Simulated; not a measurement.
# Energies of collinear orders in PbCrO₃

PbCrO₃, cubic, space group Pm3̄m (No. 221), a = 4.011 Å. Several collinear patterns were run to self-consistency, and a Heisenberg model was made from the exchange couplings of one of them. Level: PBEsol+U, with U = 3.5 eV on Cr d.

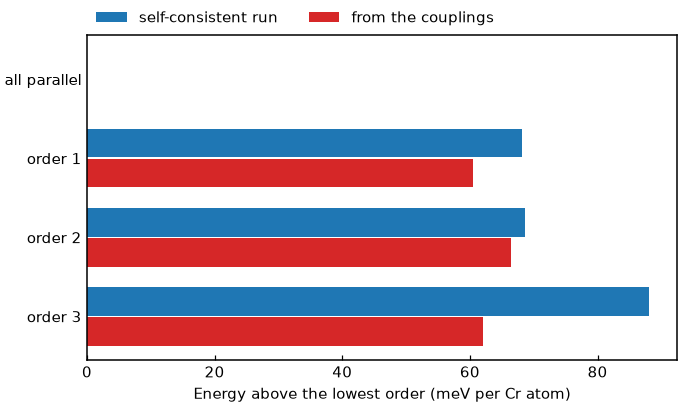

The table tells how many Cr neighbours at a given distance are antiparallel, for the strongest couplings that tell these orders apart (J in meV). Turning one neighbour from parallel to antiparallel adds 2J to the energy per atom. Other couplings, not listed, change the energies by up to 2.07 meV.

| order | of 6 at 4.01 Å (J = 3.34) | of 12 at 5.67 Å (J = 2.00) | of 8 at 6.95 Å (J = 1.25) | self-consistent (meV) | from couplings (meV) |
| --- | --- | --- | --- | --- | --- |
| all parallel | 0 | 0 | 0 | 0.00 | 0.00 |
| order 1 | 4 | 8 | 0 | 68.2 | 60.5 |
| order 2 | 2 | 8 | 8 | 68.7 | 66.5 |
| order 3 | 6 | 0 | 8 | 88.1 | 62.1 |

Of the four collinear orders, the one with all moments parallel is lowest. Order 3 costs the most, 88.1 meV. Other patterns weren't tried. The couplings, taken from small rotations in the lowest state, give these energies only roughly: they are off by up to 26.1 meV, and they swap order 2 and order 3. Real samples order antiferromagnetically below about 200 K (arXiv:2410.11649), possibly in a pattern that wasn't tried here. The cell is a computed one from the Materials Project, not a measured one.

Run times and hardware (PBEsol+U, spin-polarised, CrPbO3, cutoff 420 eV), all on 4 threads of Arm Neoverse V1, shared host:

| run | atoms | k-mesh | wall time |
| --- | --- | --- | --- |
| SCF | 5 | 8×8×8 | 5.7 s |
| SCF | 10 | 4×8×8 | 5 s |
| SCF | 10 | 8×8×4 | 9.5 s |
| SCF | 10 | 8×4×8 | 9.6 s |
| SCF, exchange couplings and bands, from a saved state | 5 | 8×8×8 | 2.6 min |

Each time is that of one step. Some steps read the files of earlier runs, which need not all be listed here.
